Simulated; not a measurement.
## Run report: Si$_{3}$H$_{6}$S, molecular dynamics (part 1 of 2)

- system: Si$_{3}$H$_{6}$S, SMILES S[SiH]1[SiH2][SiH2]1
- method: RKS BLYP-d3bj/6-31G*

The geometry comes from this level: PBE0-D4/def2-TZVP.

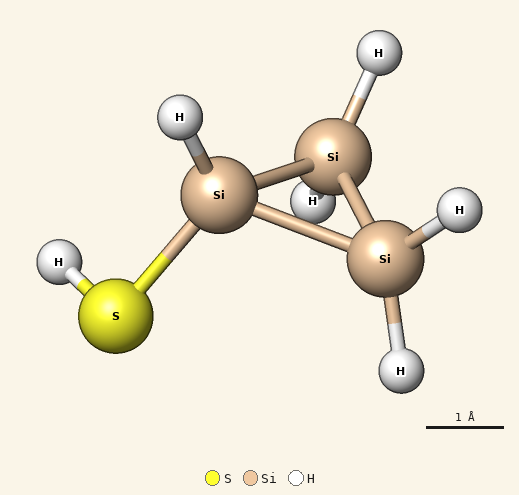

*The structure as given in the input (ball-and-stick view, seen at a tilt).*

Bond lengths as drawn: H–S 1.34 Å, H–Si 1.48 to 1.49 Å, Si–Si 2.32 to 2.33 Å and S–Si 2.13 Å.

Results in brief:

- outcome: finished
- mean temperature over the second half: 849 K
- trajectory: 30 steps, 15 fs
- ensemble: nvt_langevin
- temperature in the input: 1500 K
- time step: 0.5 fs
- potential energy (last step): −34562.2816 eV
- mean-field energy (last step): −34561.5791 eV
- dispersion energy (last step): −0.7026 eV
- SCF solution under orbital rotations (last step): stable
- largest force (length of the vector) (last step): 2.045 eV/Å
- dipole moment (last step): 1.01 D
- hardware: 2 threads of Intel Xeon, 31 GiB of memory available, shared host
- wall time: 47 s (CPU time 89 s)
- peak memory: 0.14 GiB

Notes:

So short a trajectory is not equilibrated. The logged temperature at the start can lie below the typed one, since it is counted over all degrees of freedom. The temperature stays far from the 1500 K of the thermostat over the second half: the run isn't equilibrated.

Input:
```yaml
crystal:
  periodic: [false, false, false]
  atoms:
    - {symbol: S, position_ang: [-2.163287, 0.105151, -1.384757]}
    - {symbol: Si, position_ang: [-0.975171, 0.306126, 0.376934]}
    - {symbol: Si, position_ang: [0.554714, -1.439319, 0.481208]}
    - {symbol: Si, position_ang: [1.269277, 0.711731, -0.075914]}
    - {symbol: H, position_ang: [-2.127289, 1.402967, -1.734637]}
    - {symbol: H, position_ang: [-1.676692, 0.841061, 1.571932]}
    - {symbol: H, position_ang: [0.981973, -1.922499, 1.818078]}
    - {symbol: H, position_ang: [0.473286, -2.518661, -0.532059]}
    - {symbol: H, position_ang: [1.648637, 1.064191, -1.465450]}
    - {symbol: H, position_ang: [2.097752, 1.397952, 0.947664]}
basis:
  gaussian: {orbitals: "6-31G*"}
hamiltonian: {xc: {name: BLYP}, dispersion: d3bj}
md: {timestep: 0.5 fs, n_steps: 30, ensemble: nvt_langevin, temperature: 1500, initial_velocities: maxwell_boltzmann, friction: 0.01, seed: 459}
```

Run as:
```bash
dft run in.yaml --threads 2 --pin off --events-out ev --progress --plain --max-ram 4352MiB
```

Output:
```
Functional definition: BLYP
  name "BLYP"
  cite "Becke, Phys. Rev. A 38, 3098 (1988) doi:10.1103/PhysRevA.38.3098"
  cite "Lee, Yang & Parr, Phys. Rev. B 37, 785 (1988) doi:10.1103/PhysRevB.37.785"
  parameter beta = 0.0042
  parameter a = 0.04918
  parameter b = 0.132
  parameter c = 0.2533
  parameter d = 0.349
  exchange = b88_x(beta = beta)
  correlation = lyp_c(a = a, b = b, c = c, d = d)
1092 factors; their error is unknown
mean field evaluation 1: about -34560.8155 eV, gradient 2.1e1 eV
mean field evaluation 2: about -34560.8710 eV, gradient 2.2e1 eV
mean field evaluation 4: about -34562.6998 eV, gradient 9.6e-1 eV
mean field evaluation 8: about -34562.5881 eV, gradient 1.8e-2 eV
mean field -34562.58809848 eV, -1270.1516852553 hartree, gradient 6.3e-5 eV, S^2 0.000000; 0 other end points of the search recorded, 0 dependent functions left out
the calculation of the forces begins
reference -34562.58848892 eV, -1270.1516996040 hartree; 32, 32 occupied and 56, 56 virtual orbitals, 1092 factors
md step     0: t =     0.00 fs  T =  1350.0 K  F+E_penalty+E_count = -34563.29059384 eV  E_kin = 1.745010 eV  (26 SCF iters)
these checks for a lower state are left out or cut short: starts, cluster_reference, orbital_swaps, neighbouring_geometries, increment
1092 factors; their error is unknown
mean field evaluation 16: about -34562.6888 eV, gradient 1.0e0 eV
mean field -34562.57954528 eV, -1270.1513709313 hartree, gradient 2.0e-5 eV, S^2 0.000000; 0 other end points of the search recorded, 0 dependent functions left out
the calculation of the forces begins
reference -34562.57993528 eV, -1270.1513852633 hartree; 32, 32 occupied and 56, 56 virtual orbitals, 1092 factors
md step     1: t =     0.50 fs  T =  1427.2 K  F+E_penalty+E_count = -34563.28263403 eV  E_kin = 1.844820 eV  (27 SCF iters, 3 dispersion substeps)
[... from here on the SCF iterations and repeated set-up lines of each step are left out, up to the last step ...]
md step     2: t =     1.00 fs  T =  1412.3 K  F+E_penalty+E_count = -34563.26478957 eV  E_kin = 1.825513 eV  (27 SCF iters, 3 dispersion substeps)
md step     3: t =     1.50 fs  T =  1379.5 K  F+E_penalty+E_count = -34563.23896709 eV  E_kin = 1.783140 eV  (27 SCF iters, 3 dispersion substeps)
md step     4: t =     2.00 fs  T =  1445.9 K  F+E_penalty+E_count = -34563.20897533 eV  E_kin = 1.869000 eV  (27 SCF iters, 3 dispersion substeps)
md step     5: t =     2.50 fs  T =  1477.9 K  F+E_penalty+E_count = -34563.17542732 eV  E_kin = 1.910294 eV  (26 SCF iters, 3 dispersion substeps)
md step     6: t =     3.00 fs  T =  1504.9 K  F+E_penalty+E_count = -34563.14177993 eV  E_kin = 1.945209 eV  (27 SCF iters, 3 dispersion substeps)
md step     7: t =     3.50 fs  T =  1513.3 K  F+E_penalty+E_count = -34563.10707295 eV  E_kin = 1.956064 eV  (26 SCF iters, 3 dispersion substeps)
md step     8: t =     4.00 fs  T =  1527.0 K  F+E_penalty+E_count = -34563.07099624 eV  E_kin = 1.973776 eV  (26 SCF iters, 3 dispersion substeps)
md step     9: t =     4.50 fs  T =  1471.7 K  F+E_penalty+E_count = -34563.03307854 eV  E_kin = 1.902265 eV  (27 SCF iters, 3 dispersion substeps)
md step    10: t =     5.00 fs  T =  1429.9 K  F+E_penalty+E_count = -34562.98985126 eV  E_kin = 1.848352 eV  (27 SCF iters, 3 dispersion substeps)
md step    11: t =     5.50 fs  T =  1389.0 K  F+E_penalty+E_count = -34562.94043523 eV  E_kin = 1.795452 eV  (26 SCF iters, 3 dispersion substeps)
md step    12: t =     6.00 fs  T =  1394.3 K  F+E_penalty+E_count = -34562.88844624 eV  E_kin = 1.802216 eV  (27 SCF iters, 3 dispersion substeps)
md step    13: t =     6.50 fs  T =  1288.6 K  F+E_penalty+E_count = -34562.83361086 eV  E_kin = 1.665618 eV  (27 SCF iters, 3 dispersion substeps)
md step    14: t =     7.00 fs  T =  1203.0 K  F+E_penalty+E_count = -34562.77278790 eV  E_kin = 1.554980 eV  (28 SCF iters, 3 dispersion substeps)
md step    15: t =     7.50 fs  T =  1062.3 K  F+E_penalty+E_count = -34562.70884892 eV  E_kin = 1.373094 eV  (27 SCF iters, 3 dispersion substeps)
md step    16: t =     8.00 fs  T =  1082.5 K  F+E_penalty+E_count = -34562.64679388 eV  E_kin = 1.399221 eV  (27 SCF iters, 3 dispersion substeps)
md step    17: t =     8.50 fs  T =   963.8 K  F+E_penalty+E_count = -34562.58851217 eV  E_kin = 1.245787 eV  (28 SCF iters, 3 dispersion substeps)
md step    18: t =     9.00 fs  T =   915.6 K  F+E_penalty+E_count = -34562.53424536 eV  E_kin = 1.183532 eV  (27 SCF iters, 3 dispersion substeps)
md step    19: t =     9.50 fs  T =   913.8 K  F+E_penalty+E_count = -34562.48263118 eV  E_kin = 1.181200 eV  (28 SCF iters, 3 dispersion substeps)
md step    20: t =    10.00 fs  T =   858.8 K  F+E_penalty+E_count = -34562.43664098 eV  E_kin = 1.110021 eV  (28 SCF iters, 3 dispersion substeps)
md step    21: t =    10.50 fs  T =   802.1 K  F+E_penalty+E_count = -34562.40140159 eV  E_kin = 1.036836 eV  (29 SCF iters, 3 dispersion substeps)
md step    22: t =    11.00 fs  T =   746.3 K  F+E_penalty+E_count = -34562.37997305 eV  E_kin = 0.964653 eV  (29 SCF iters, 3 dispersion substeps)
md step    23: t =    11.50 fs  T =   742.3 K  F+E_penalty+E_count = -34562.36934724 eV  E_kin = 0.959504 eV  (30 SCF iters, 3 dispersion substeps)
md step    24: t =    12.00 fs  T =   740.6 K  F+E_penalty+E_count = -34562.36308709 eV  E_kin = 0.957310 eV  (30 SCF iters, 3 dispersion substeps)
md step    25: t =    12.50 fs  T =   749.9 K  F+E_penalty+E_count = -34562.35681903 eV  E_kin = 0.969369 eV  (30 SCF iters, 3 dispersion substeps)
md step    26: t =    13.00 fs  T =   768.6 K  F+E_penalty+E_count = -34562.34710737 eV  E_kin = 0.993545 eV  (30 SCF iters, 3 dispersion substeps)
md step    27: t =    13.50 fs  T =   764.0 K  F+E_penalty+E_count = -34562.33509127 eV  E_kin = 0.987522 eV  (30 SCF iters, 3 dispersion substeps)
md step    28: t =    14.00 fs  T =   771.4 K  F+E_penalty+E_count = -34562.32170089 eV  E_kin = 0.997141 eV  (30 SCF iters, 3 dispersion substeps)
md step    29: t =    14.50 fs  T =   814.6 K  F+E_penalty+E_count = -34562.30406507 eV  E_kin = 1.052913 eV  (30 SCF iters, 3 dispersion substeps)
these checks for a lower state are left out or cut short: starts, cluster_reference, orbital_swaps, neighbouring_geometries, increment
1092 factors; their error is unknown
mean field -34561.57866969 eV, -1270.1145894315 hartree, gradient 7.5e-6 eV, S^2 0.000000; 0 other end points of the search recorded, 0 dependent functions left out
the calculation of the forces begins
reference -34561.57906388 eV, -1270.1146039180 hartree; 32, 32 occupied and 56, 56 virtual orbitals, 1092 factors
1092 factors; their error is unknown
mean field evaluation 256: about -34561.5787 eV, gradient 1.5e-2 eV
mean field -34561.57866969 eV, -1270.1145894315 hartree, gradient 7.6e-6 eV, S^2 0.000000; 1 other end points of the search recorded, 0 dependent functions left out
the calculation of the forces begins
reference -34561.57906388 eV, -1270.1146039180 hartree; 32, 32 occupied and 56, 56 virtual orbitals, 1092 factors
md step    30: t =    15.00 fs  T =   883.9 K  F+E_penalty+E_count = -34562.28124095 eV  E_kin = 1.142511 eV  (28 SCF iters, 3 dispersion substeps)
```

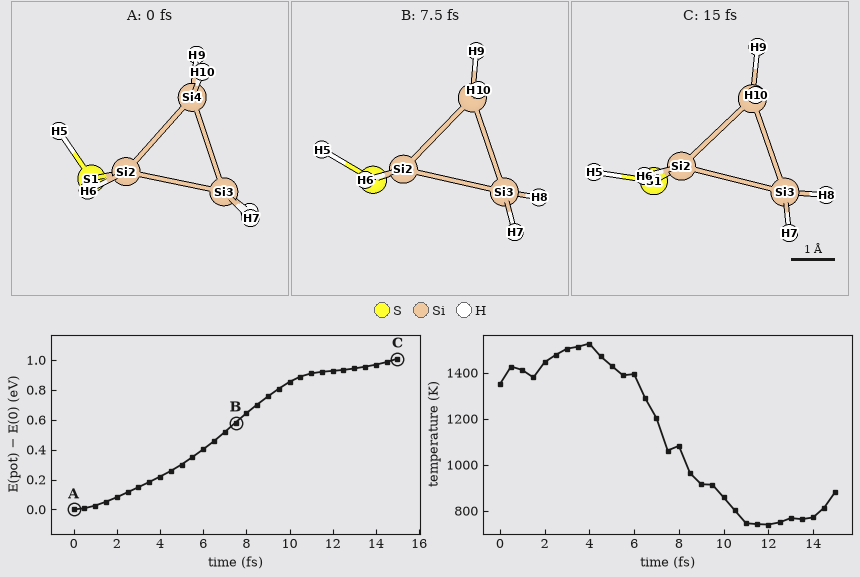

*Frames of the molecular dynamics (ball-and-stick, seen at a tilt) above the curves, on which the letters mark them.*

The trajectory kept here has 31 frames over 15 fs. The temperature starts at 1350 K, ranges from 741 to 1527 K and averages 849 K over the second half. The potential energy ends 1.009 eV above its first value. After an unweighted best fit of the last frame on the first, the root-mean-square displacement is 0.48 Å, and H5 has moved furthest (0.93 Å).

```
Total energy: -34562.28163515 eV, -1270.1404229358 hartree
Atom 0 at    -2.158155     0.141202    -1.321546 Å, force    -1.760146     1.004877    -0.269984 eV/Å
Atom 1 at    -0.916023     0.520707     0.361197 Å, force     0.492039    -0.572183    -0.060173 eV/Å
Atom 2 at     0.475135    -1.539447     0.395050 Å, force    -0.266252     0.887203    -0.855447 eV/Å
Atom 3 at     1.319499     0.572824    -0.110667 Å, force     0.462043     0.529816     0.997021 eV/Å
Atom 4 at    -3.029460     1.261679    -1.217799 Å, force     0.747137    -0.728287    -0.323714 eV/Å
Atom 5 at    -1.361688     1.284386     1.606132 Å, force    -0.221196    -0.468247    -0.350057 eV/Å
Atom 6 at     0.273370    -1.962821     1.758197 Å, force     0.647876    -0.608430     0.985340 eV/Å
Atom 7 at     0.836967    -2.546689    -0.654409 Å, force    -0.650338    -0.221872     0.099791 eV/Å
Atom 8 at     1.888403     1.076190    -1.415432 Å, force     0.140618    -0.142120     0.321007 eV/Å
Atom 9 at     1.848028     1.011532     1.250225 Å, force     0.408220     0.319242    -0.543783 eV/Å
Dipole moment:     0.035788     0.184668     0.092574 e Å
```

Trajectory as extended XYZ (Å, eV, eV/Å), 21 of the 31 frames kept, from step=0 to step=30:
```
10
Properties=species:S:1:pos:R:3:forces:R:3 step=0 time_fs=0.0 energy=-34563.29059 temperature=1350.0
S    -2.1633    0.1052   -1.3848   -0.3979  -0.4914  -0.3867
Si   -0.9752    0.3061    0.3769    0.0858   0.0569   0.3747
Si    0.5547   -1.4393    0.4812    0.0461  -0.1928   0.0499
Si    1.2693    0.7117   -0.0759    0.1562   0.1286  -0.0361
H    -2.1273    1.4030   -1.7346   -0.0319   0.4869  -0.1900
H    -1.6767    0.8411    1.5719   -0.1042   0.0843   0.1886
H     0.9820   -1.9225    1.8181    0.0583  -0.0864   0.1762
H     0.4733   -2.5187   -0.5321   -0.0067  -0.1517  -0.1247
H     1.6486    1.0642   -1.4654    0.0628   0.0565  -0.1801
H     2.0978    1.3980    0.9477    0.1315   0.1092   0.1283
10
Properties=species:S:1:pos:R:3:forces:R:3 step=2 time_fs=1.0 energy=-34563.26479 temperature=1412.3
S    -2.1620    0.1064   -1.3772   -0.4418  -0.5967  -0.3870
Si   -0.9724    0.3183    0.3771    0.3476  -0.1618   0.0065
Si    0.5498   -1.4453    0.4732   -0.0366  -0.1810  -0.0480
Si    1.2731    0.7028   -0.0797    0.2124   0.2198  -0.3137
H    -2.1928    1.4082   -1.6935   -0.0565   0.6145  -0.2277
H    -1.6406    0.8686    1.5593   -0.2921   0.1943   0.4859
H     0.9080   -1.9203    1.8352    0.1267  -0.1286   0.0966
H     0.5015   -2.5050   -0.5765   -0.0472  -0.0752   0.0565
H     1.6642    1.0729   -1.4892   -0.0042  -0.0477   0.2613
H     2.0685    1.3586    0.9886    0.1918   0.1624   0.0695
10
Properties=species:S:1:pos:R:3:forces:R:3 step=3 time_fs=1.5 energy=-34563.23897 temperature=1379.5
S    -2.1616    0.1073   -1.3733   -0.4596  -0.6222  -0.3900
Si   -0.9711    0.3245    0.3774    0.4585  -0.2638  -0.1463
Si    0.5474   -1.4487    0.4690   -0.0741  -0.1669  -0.0927
Si    1.2748    0.6983   -0.0815    0.2741   0.2851  -0.4062
H    -2.2252    1.4106   -1.6722   -0.0731   0.6546  -0.2403
H    -1.6226    0.8826    1.5560   -0.3664   0.2388   0.6015
H     0.8716   -1.9180    1.8425    0.1617  -0.1510   0.0615
H     0.5156   -2.4998   -0.5965   -0.0718  -0.0429   0.1410
H     1.6728    1.0746   -1.5022   -0.0391  -0.0966   0.4716
H     2.0578    1.3388    1.0095    0.1898   0.1649  -0.0001
10
Properties=species:S:1:pos:R:3:forces:R:3 step=4 time_fs=2.0 energy=-34563.20898 temperature=1445.9
S    -2.1616    0.1083   -1.3690   -0.4833  -0.5530  -0.4148
Si   -0.9697    0.3311    0.3777    0.5419  -0.3512  -0.2554
Si    0.5450   -1.4525    0.4652   -0.1072  -0.1681  -0.1318
Si    1.2760    0.6933   -0.0834    0.3513   0.3602  -0.4394
H    -2.2574    1.4155   -1.6521   -0.0842   0.5993  -0.2314
H    -1.6064    0.8972    1.5550   -0.4149   0.2650   0.6753
H     0.8363   -1.9164    1.8503    0.1929  -0.1664   0.0089
H     0.5320   -2.4957   -0.6164   -0.1003  -0.0016   0.2362
H     1.6801    1.0753   -1.5141   -0.0660  -0.1380   0.6504
H     2.0475    1.3194    1.0316    0.1696   0.1539  -0.0980
```
